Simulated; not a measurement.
## Single-point calculation of NaVS₂

NaVS₂ (R-3m, 4 atoms in the cell), computed with DFT, LDA, PAW with the program's default frozen-core files, scalar-relativistic, spin-polarised.

The structure derives from a Materials Project entry. It belongs to a series of runs on one base structure; here: collinear moments, PAW files. Figures and captions count atoms from 1; the log counts them from 0 in places.

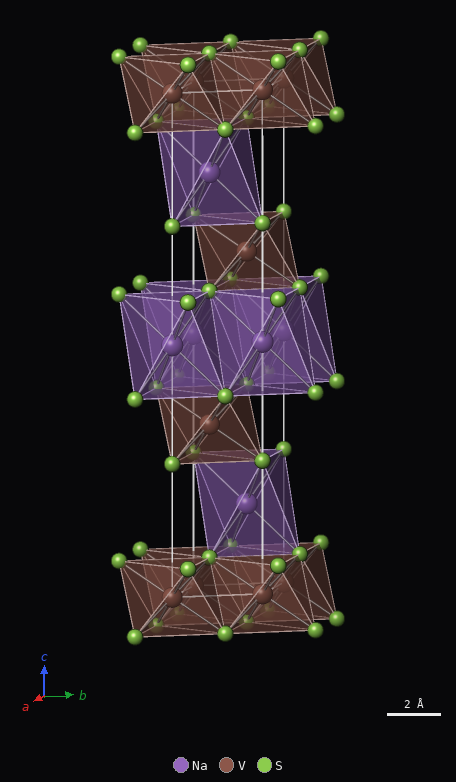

Fig. 1: The structure as given in the input (polyhedral view of the cell 3 times as large as that of the calculation, set on its symmetry axes, seen slightly off an axis; polyhedra are completed across the faces of the cell). An atom can appear more than once, as a periodic image.

The input
```yaml
crystal:
  lattice:
    - [1.7993010104, 1.0388269227, 6.4610546979]
    - [-1.7993010104, 1.0388269227, 6.4610546979]
    - [0.0, -2.0776538454, 6.4610546979]
  atoms:
    - { symbol: Na, position: [0.5, 0.5, 0.5] }
    - { symbol: V, position: [0.0, 0.0, 0.0], spin: 2.0 }
    - { symbol: S, position: [0.26437887, 0.26437887, 0.26437887] }
    - { symbol: S, position: [0.73562113, 0.73562113, 0.73562113] }
magnetization:
  spin_polarized: true
kpoints:
  mp_grid: { grid: [10, 10, 10] }
scf:
  occupations: { method: fermi_dirac, width: 0.03 }
  lower_state_search: "off"
hamiltonian:
  xc: lda
  pseudopotentials: { kind: paw }
output:
  forces: true
  stress: true
  eigenvalues: true
  write_density: true
  write_potential: true
  elf: true
  volumetric_format: npy
```

Command:
```bash
dft run input.yaml --threads 2 --pin off --max-ram 4096MiB --backend cpu --events-out ev --progress --plain --runs-dir out
```

Output
```
basis.fft_grid_basis auto: the FFT boxes are laid along the combinations [[1, -1, 0], [0, 1, 0], [0, -1, 1]] of the cell's own vectors, 3.599, 6.787 and 3.599 Å long. The dense box has 25×48×25 points. Along the cell's own vectors, as sized, it would have 48×48×48, 3.69 times as many. Of the 12 symmetry operations that the crystal satisfies within crystal.symmetry.tolerance (time reversal apart; of a slab, those that keep its plane) the dense box along the cell's own vectors carries 12, and the one as laid loses 8 of those. basis.fft_grid_basis: typed keeps the cell's own vectors: state it where this run's energies or levels are differenced outside the engine with another run's, or held beside a run that keeps those vectors. Those combinations have planes normal to reciprocal vector 3, as the cell's own vectors have. Each planar average written beside output.write_density, output.write_potential has a row for each plane of the box: 25. The volumetric files lie along those combinations, not along the cell's own vectors: a cube or XSF file states them, and fields.json those of NumPy files.
Engine: dft, x86_64-unknown-linux-gnu
Pseudopotentials: kind: paw
Pseudopotential: Na, paw, valence charge 9, recommended cutoff 420 eV (normal), Na.paw
Pseudopotential: V, paw, valence charge 13, recommended cutoff 420 eV (normal), V.paw
Pseudopotential: S, paw, valence charge 6, recommended cutoff 420 eV (normal), S.paw
Functional definition: SPW92
  exchange = slater_x
  correlation = pw_c
Crystal: 4 atoms, lattice volume = 72.461 Å³
Basis set: ecut = 420 eV, 1407 PW (Γ), FFT grids on a1−a2, a2, −a2+a3
Bands: 22, of which v1, the nominal top of the filled ones, is band 17 counted from 1 (16 counted from 0)
Symmetry: 12 space group operations
Space group: R-3m (ITA 166), of the structure as read, at distance tolerance 4.2e-5 Å
Magnetic group: BNS 166.97 (UNI 1327), of the structure as read, at distance tolerance 4.2e-5 Å
k-points: 116 of 1000
Non-local potential: Na, projectors of the file, l = 0: 3, l = 1: 2, l = 2: 1
Non-local potential: V, projectors of the file, l = 0: 3, l = 1: 2, l = 2: 3, l = 3: 1
Non-local potential: S, projectors of the file, l = 0: 2, l = 1: 2, l = 2: 2
PAW form: soft (Blöchl's): semilocal exchange-correlation on the pseudo side does not see the compensation charge
PAW frozen core: Na, regenerated for the run's functional, and the local potential with it (the file was generated under x = pbe(κ = 0.804, μ = 0.2195149727645171), c = pbe(β = 0.06672455060314922))
PAW frozen core: V, regenerated for the run's functional, and the local potential with it (the file was generated under x = pbe(κ = 0.804, μ = 0.2195149727645171), c = pbe(β = 0.06672455060314922))
PAW frozen core: S, regenerated for the run's functional, and the local potential with it (the file was generated under x = pbe(κ = 0.804, μ = 0.2195149727645171), c = pbe(β = 0.06672455060314922))
PAW one-centre angular grid: Na, 110 points (default); XC on 64 Gauss nodes
PAW one-centre angular grid: V, 590 points (default); XC on 64 Gauss nodes
PAW one-centre angular grid: S, 110 points (default); XC on 64 Gauss nodes
Initial density: superposition of atomic densities (chi_scale 0.1, normalization cell, long waves kept (reshape's long-wave potential 0.16 eV rms))
Starting moments: Σ|m| = 2 μB on 1 of 4 sites
Initial wavefunctions: pseudopotential atomic-orbital guess
Functional: x = slater, c = lda
SCF iter   1: F=—  HF=-6070.594821 eV  |F-HF|=—  |Δ(HF+E_count)|=         —  Δρ=2.58e-2 (↑2.58e-2 ↓2.43e-2)  dr2=1.42e0  dr2_m=1.28e-1  M=1.963 μB ∫|m|=2.091 μB  β_m=1.00  ethr=3.10e-3  ⟨swp⟩=5.6  Hψ=21008  notcnv=0
preconditioner: auto → Kerker (q_TF=auto, 2.405 Å⁻¹)  [metal: Δε(μ)=0.005 eV  Ē_g=7.276 eV  σ=0.030 eV  W_gap=0.04  n_scr=22 (ndim 8)  ℏωp=18.5 eV  f_vac=0.000  D(μ)=6.30/eV (n_scr^D=68)]
spin=Collinear: Kerker preconditioning applied to the charge; magnetization (m = ρ↑ − ρ↓) channel mixes plain (no charge-response kernel on spin).
SCF iter   2: F=—  HF=-6070.479860 eV  |F-HF|=—  |Δ(HF+E_count)|=   1.15e-1  Δρ=1.48e-2 (↑1.48e-2 ↓1.43e-2)  dr2=8.41e-1  dr2_m=1.94e-3  M=1.999 μB ∫|m|=2.183 μB  β_m=1.00  ethr=3.10e-3  ⟨swp⟩=2.0  Hψ=7661  notcnv=0  defer=95
SCF iter   3: F=—  HF=-6070.211647 eV  |F-HF|=—  |Δ(HF+E_count)|=   2.68e-1  Δρ=5.88e-3 (↑5.85e-3 ↓5.88e-3)  dr2=1.19e-1  dr2_m=5.76e-5  M=2.000 μB ∫|m|=2.200 μB  β_m=1.00  ethr=2.47e-3  ⟨swp⟩=2.2  Hψ=9874  notcnv=0  defer=97
SCF iter   4: F=—  HF=-6070.170891 eV  |F-HF|=—  |Δ(HF+E_count)|=   4.08e-2  Δρ=2.74e-3 (↑2.73e-3 ↓2.74e-3)  dr2=3.69e-2  dr2_m=4.43e-5  M=2.000 μB ∫|m|=2.202 μB  β_m=1.00  ethr=3.50e-4  ⟨swp⟩=2.0  Hψ=9710  notcnv=0  defer=98
SCF iter   5: F=—  HF=-6070.162170 eV  |F-HF|=—  |Δ(HF+E_count)|=   8.72e-3  Δρ=1.75e-3 (↑1.75e-3 ↓1.71e-3)  dr2=5.90e-3  dr2_m=4.07e-5  M=2.000 μB ∫|m|=2.200 μB  β_m=0.30  ethr=1.09e-4  ⟨swp⟩=2.3  Hψ=9893  notcnv=0  defer=98
Mixer restart at iter 5: flushing history
spin-set hold released at iteration 5 (site moments contracting): the magnetisation degrees of freedom join the quasi-Newton model from the next iteration; the mixer history was flushed
SCF iter   6: F=—  HF=-6070.162181 eV  |F-HF|=—  |Δ(HF+E_count)|=   1.08e-5  Δρ=1.34e-3 (↑1.34e-3 ↓1.31e-3)  dr2=4.12e-3  dr2_m=4.46e-5  M=2.000 μB ∫|m|=2.197 μB  β_m=0.63  ethr=1.73e-5  ⟨swp⟩=2.0  Hψ=5710  notcnv=0  defer=98
SCF iter   7: F=—  HF=-6070.163093 eV  |F-HF|=—  |Δ(HF+E_count)|=   9.12e-4  Δρ=4.25e-4 (↑3.48e-4 ↓4.25e-4)  dr2=8.35e-4  dr2_m=1.31e-5  M=2.000 μB ∫|m|=2.189 μB  β_m=0.73  ethr=1.21e-5  ⟨swp⟩=2.0  Hψ=9653  notcnv=0  defer=98
SCF iter   8: F=—  HF=-6070.163078 eV  |F-HF|=—  |Δ(HF+E_count)|=   1.52e-5  Δρ=4.40e-4 (↑4.40e-4 ↓1.79e-4)  dr2=7.23e-4  dr2_m=1.68e-5  M=2.000 μB ∫|m|=2.185 μB  β_m=0.70  ethr=2.46e-6  ⟨swp⟩=1.8  Hψ=6351  notcnv=0  defer=98
SCF iter   9: F=—  HF=-6070.163005 eV  |F-HF|=—  |Δ(HF+E_count)|=   7.28e-5  Δρ=1.36e-4 (↑1.36e-4 ↓1.25e-4)  dr2=1.67e-4  dr2_m=1.61e-7  M=2.000 μB ∫|m|=2.186 μB  β_m=0.84  ethr=2.13e-6  ⟨swp⟩=1.5  Hψ=5249  notcnv=0  defer=98
SCF iter  10: F=—  HF=-6070.162955 eV  |F-HF|=—  |Δ(HF+E_count)|=   5.04e-5  Δρ=3.98e-5 (↑3.98e-5 ↓3.81e-5)  dr2=1.15e-5  dr2_m=3.67e-7  M=2.000 μB ∫|m|=2.185 μB  β_m=0.92  ethr=4.90e-7  ⟨swp⟩=2.0  Hψ=6582  notcnv=0  defer=98
SCF iter  11: F=—  HF=-6070.162951 eV  |F-HF|=—  |Δ(HF+E_count)|=   3.62e-6  Δρ=1.12e-5 (↑1.12e-5 ↓5.37e-6)  dr2=2.20e-7  dr2_m=1.37e-8  M=2.000 μB ∫|m|=2.185 μB  β_m=0.96  ethr=3.39e-8  ⟨swp⟩=2.0  Hψ=6484  notcnv=0  defer=98
SCF iter  12: F=-6070.162951 eV  HF=-6070.162951 eV  |F-HF|=9.95e-9  |Δ(HF+E_count)|=   2.74e-8  Δρ=2.64e-6 (↑2.64e-6 ↓2.00e-6)  dr2=1.83e-8  dr2_m=3.52e-10  M=2.000 μB ∫|m|=2.185 μB  ethr=2.94e-10  ⟨swp⟩=10.2  Hψ=31352  notcnv=0
SCF 1 converged in 12 iterations: F = -6070.162951 eV  dr2 = 1.83e-8
  greatest PAW one-centre occupation: 1.000 electrons in one spin orbital (limit 2), on the V atom at site 1 (counted from 0), in its partial waves of l = 0
```

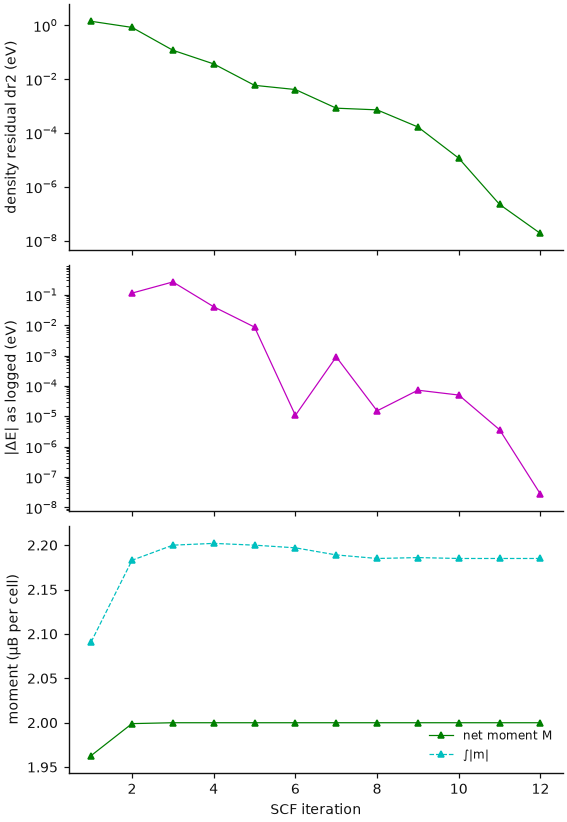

Fig. 2: Convergence of the self-consistent field: density residual dr2, size of the energy change and magnetic moment against the SCF iteration. The residual falls at every step. The net moment stays at 2.0 μB per cell.

```
SCF converged after 12 iterations
Magnetization: 1.9999 μB (18.0000 up, 16.0000 down)
Absolute magnetization: 2.1857 μB (∫|ρ↑−ρ↓|, with the PAW one-centre terms)
Spin contamination: 0.0310 ħ² per cell (⟨S²⟩ above its minimum at these occupations)
Per-site moments (μB) at R_I (Å): [(0.0005377784524618565, 1.1596881380121082), (1.7142152818640681, 1.0190525583594698), (-0.029351862315807255, 1.0190525583594703), (-0.02935186231580749, 1.0190525583594698)]
Free energy (F): -6070.162951 eV
Harris-Foulkes:  -6070.162951 eV  (|F-HF|=9.95e-9)
Internal energy: -6070.145477 eV  (E = F + TS)
E sigma→0 (E₀):  -6070.154214 eV
Entropy (-TS):   -0.017474 eV (-4.369 meV/atom)
Fermi energy:    7.750500 eV
--- Per-component energies (eV) ---
  E_band       = -432.073869
  E_kinetic    = 669.557555
  E_local      = -2912.171416  (includes V_loc(G=0)·N_el)
  E_nonlocal   = 135.971986
  E_hartree    = 1157.264949
  E_xc         = -359.713240
  E_vxc        = -389.645508  (∫ρ·V_xc dr)
  E_paw        = -2444.435580  (= ΣΔE_a)
  E_vpaw       = -250.320057  (= ΣTr[D̂ρ^β])
  E_aug_tail   = 0.000269  (compensation charges beyond the density's cutoff)
  E_ewald      = -2317.413434
  E_core_change = 0.793435  (= ΣΔE_core)
  E_smearing   = -0.017474  (= −TS)
  E_closure    = -0.000000  (closes the sum)
  Σ components = -6070.162951   (vs F -6070.162951, Δ=0.00e0)
--- Forces (eV/Å), atoms counted from 1 ---
  atom   1  Na     0.00000000     0.00000000    -0.00000000
  atom   2  V      0.00000000     0.00000000    -0.00000000
  atom   3  S      0.00000000    -0.00000000     0.54689675
  atom   4  S     -0.00000000     0.00000000    -0.54689675
  max |Σ_I F_I| component: 2.22e-16 eV/Å
--- Stress (GPa, compression-positive) ---
       -6.756717       0.000000      -0.000000
        0.000000      -6.756717       0.000000
       -0.000000       0.000000      -5.315778
  P = ⅓ Tr σ = -6.2764 GPa (-62.764 kbar)
--- Band table (eV; the first three rows and the last of 232) ---
  k-point 0 ↑: bands = ["-56.9804", "-43.5938", "-31.1682", "-31.1056", "-31.1056", "-16.1158", "-16.0965", "-16.0965", "-6.1992", "-4.8174", "2.0300", "4.1654", "4.1654", "6.2319", "6.7404", "6.7404", "6.9370", "6.9370", "7.3809", "9.8858", "9.8858", "10.9752"]
  k-point 1 ↑: bands = ["-56.9802", "-43.5936", "-31.1675", "-31.1093", "-31.1065", "-16.1146", "-16.1013", "-16.0975", "-6.1009", "-4.7945", "2.1594", "3.9401", "4.2010", "5.8933", "6.2557", "6.3304", "7.1099", "7.3707", "7.5419", "9.4892", "9.7930", "11.3896"]
  k-point 2 ↑: bands = ["-56.9795", "-43.5930", "-31.1659", "-31.1191", "-31.1088", "-16.1140", "-16.1114", "-16.1003", "-5.8256", "-4.7346", "2.5158", "3.5006", "4.2864", "4.6632", "5.7579", "6.2414", "7.0531", "7.6895", "7.7746", "9.0921", "9.6531", "12.1807"]
  k-point 115 ↓: bands = ["-55.2007", "-43.5944", "-29.4721", "-29.3456", "-29.3456", "-16.1180", "-16.0964", "-16.0964", "-5.9979", "-5.0158", "3.1420", "4.6461", "4.6478", "4.6478", "6.6806", "6.6806", "8.4902", "8.4902", "9.0648", "10.7568", "10.7568", "12.5173"]
```

File rho_z.tsv
```
# z_ang	rho[e/angstrom^3]	rho_spin[e/angstrom^3]
# format = dft-planar-average/11
# lattice	1.799301010	1.038826923	6.461054698
# lattice	-1.799301010	1.038826923	6.461054698
# lattice	0.000000000	-2.077653845	6.461054698
# sites	4
# site	11	0.000000000	0.000000000	9.691582047
# site	23	0.000000000	0.000000000	0.000000000
# site	16	0.000000000	0.000000000	5.124499020
# site	16	0.000000000	0.000000000	14.258665074
0.000000	7.177703e-1	8.084703e-2
0.271476	6.887016e-1	7.715408e-2
0.542951	6.101337e-1	6.711501e-2
0.814427	5.051318e-1	5.333554e-2
1.085902	4.016850e-1	3.893094e-2
1.357378	3.219079e-1	2.648909e-2
1.628854	2.754302e-1	1.728229e-2
1.900329	2.628206e-1	1.103272e-2
2.171805	2.905458e-1	6.713198e-3
2.443280	3.693264e-1	3.714274e-3
2.714756	4.886373e-1	1.815455e-3
2.986232	6.087752e-1	7.379628e-4
3.257707	6.832790e-1	2.615537e-4
3.529183	6.832790e-1	2.615537e-4
3.800658	6.087752e-1	7.379628e-4
4.072134	4.886373e-1	1.815455e-3
4.343609	3.693264e-1	3.714274e-3
4.615085	2.905458e-1	6.713198e-3
4.886561	2.628206e-1	1.103272e-2
5.158036	2.754302e-1	1.728229e-2
5.429512	3.219079e-1	2.648909e-2
5.700987	4.016850e-1	3.893094e-2
5.972463	5.051318e-1	5.333554e-2
6.243939	6.101337e-1	6.711501e-2
6.515414	6.887016e-1	7.715408e-2
```

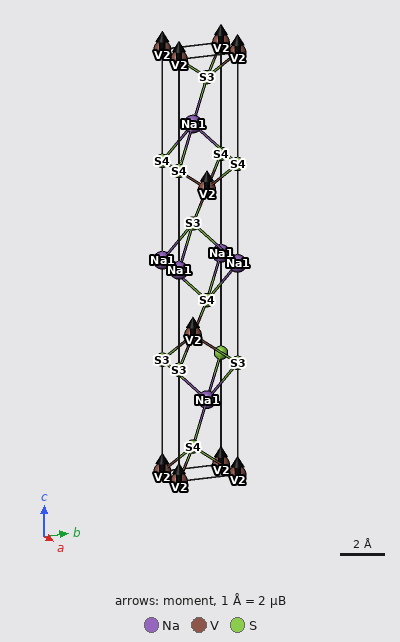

Fig. 3: Magnetic moments of the sites as black arrows (ball-and-stick view of the cell 3 times as large as that of the calculation, set on its symmetry axes, seen slightly off an axis; atoms are numbered from 1 in the order of the input); small moments hardly show. The run is collinear, so the axis drawn is arbitrary. Site moments: V2 (1.71 μB). They are counted near the atoms and needn't add up to the moment of the cell.

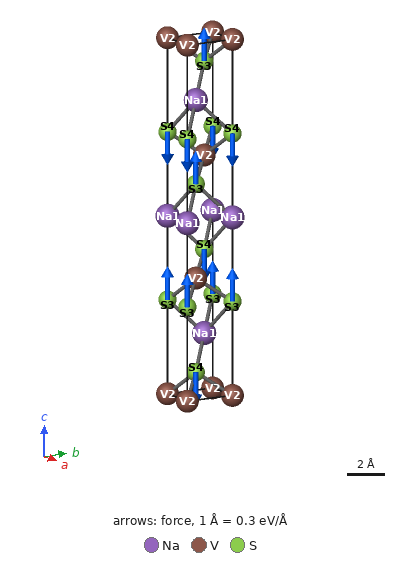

Fig. 4: Forces on the atoms as blue arrows (ball-and-stick view of the cell 3 times as large as that of the calculation, set on its symmetry axes, seen slightly off an axis; atoms are numbered from 1 in the order of the input). The largest act on S3, S4 (0.55 eV/Å). The geometry is not a stationary point of this energy.

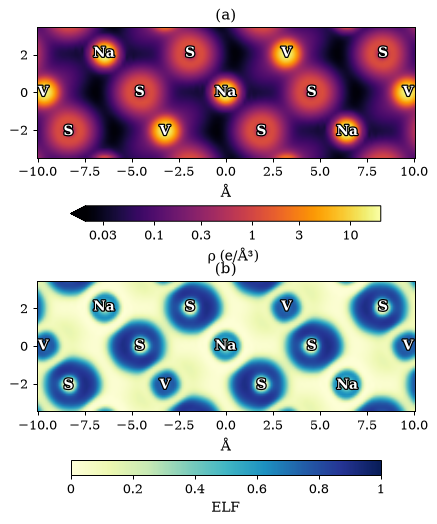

Fig. 5: (a) valence electron density; (b) ELF on the (110) plane of the conventional cell. Atoms in the plane: Na, V and S. V–S (2.47 Å): ρ at the midpoint is about 0.42 e/Å³; the ELF is about 0.50 at the midpoint; a polar contact without a shared pair, in a metal. Na–S (2.81 Å): ρ at the midpoint is about 0.15 e/Å³; the ELF is about 0.45 at the midpoint (no shared pair; the contact is polar). Away from the nuclei the density in this plane falls to 0.02 e/Å³ at its lowest. The strong features right at Na and V lie inside the PAW spheres (semicore, d or f shells) and say nothing about bonding. Core electrons are frozen (PAW), so the fields are smoothed inside the atomic spheres.

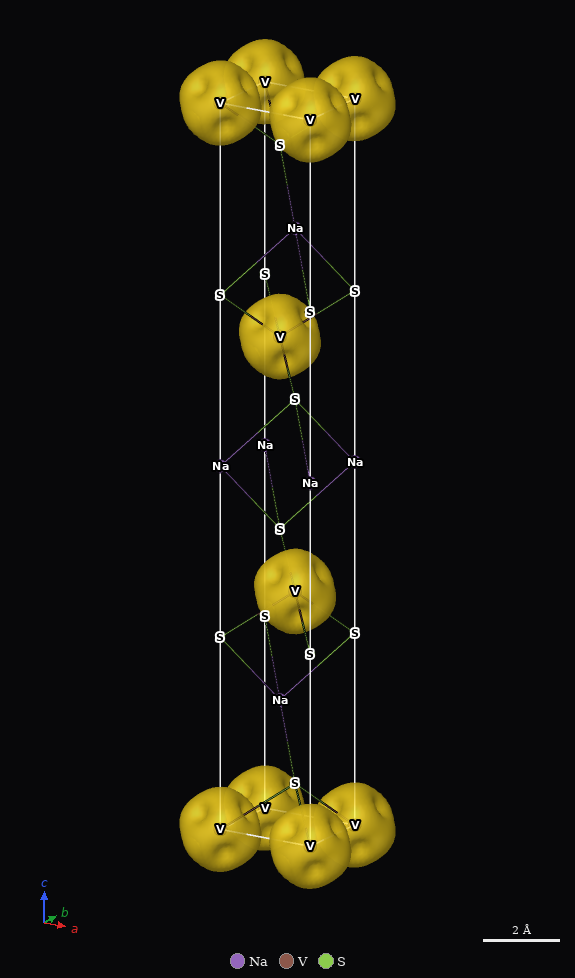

Fig. 6: Isosurface of the magnetisation density (up minus down) at +0.08 e/Å³ (yellow), seen slightly off an axis. Sticks mark near contacts. The outline is the cell set on symmetry axes. The cell of the calculation (4 atoms) carries 2.0 μB net.

Results in brief

```json
{"quantity": "outcome", "value": "converged"}
{"quantity": "space group (tolerance 0.01 Å)", "value": "R-3m (166)"}
{"quantity": "electrons treated", "value": "34"}
{"quantity": "free energy", "value": "−6070.1630 eV"}
{"quantity": "Fermi energy", "value": "7.751 eV"}
{"quantity": "net moment of the cell", "value": "2.00 μB"}
{"quantity": "integrated absolute moment", "value": "2.19 μB"}
{"quantity": "pressure", "value": "−6.28 GPa"}
{"quantity": "largest force (length of the vector)", "value": "0.547 eV/Å"}
{"quantity": "hardware", "value": "2 threads of AMD EPYC (Zen 3), 32 GiB of memory available, shared host"}
{"quantity": "wall time", "value": "13 s (CPU time 25 s)"}
{"quantity": "peak memory", "value": "0.59 GiB"}
```

Notes

The cell is under a tension of 6.3 GPa at this level, so it is not at its equilibrium volume.
